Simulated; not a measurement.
# Ba₂CaMoO₆: projected density of states

Ba₂CaMoO₆ (space group Fm3̄m, No. 225), with a = 8.380 Å. Computed with r²SCAN (a plane-wave cutoff of 500 eV and 6 × 6 × 6 k-points); the density of states was taken on 8 × 8 × 8 k-points. Zero is the top of the valence band.

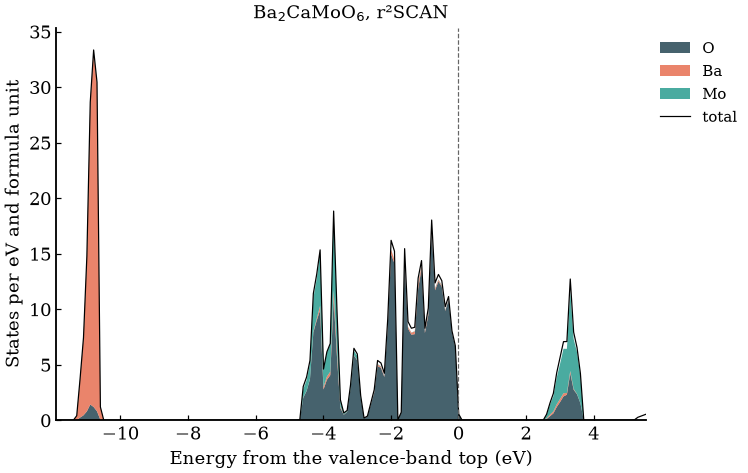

At the top of the valence band, within 1 eV of its edge, the states are almost purely O 2p (95 %). Above the gap of 2.5 eV, the first 1.5 eV of empty states are a mix of Mo 4d (57 %) and O 2p (32 %). Two groups of filled states stand apart in the plot, 6.0 eV from each other: 36 electrons per formula unit between −4.6 and 0.0 eV (O 2p leads) and 12 electrons per formula unit between −11.3 and −10.6 eV (Ba 5p leads).

r²SCAN as a rule gives too small a gap. Spin–orbit coupling is left out; it splits the Ba 5p level in two, over 1 eV apart.

Cost of the run (SCF, states at listed k-points, bands and DOS, r2SCAN, spin-polarised, Ba2CaMoO6, 10 atoms, k-mesh 6×6×6, cutoff 500 eV, dense mesh 8×8×8): 33 s of wall time on 4 threads of Intel Xeon Platinum 8488C (Sapphire Rapids), shared host.
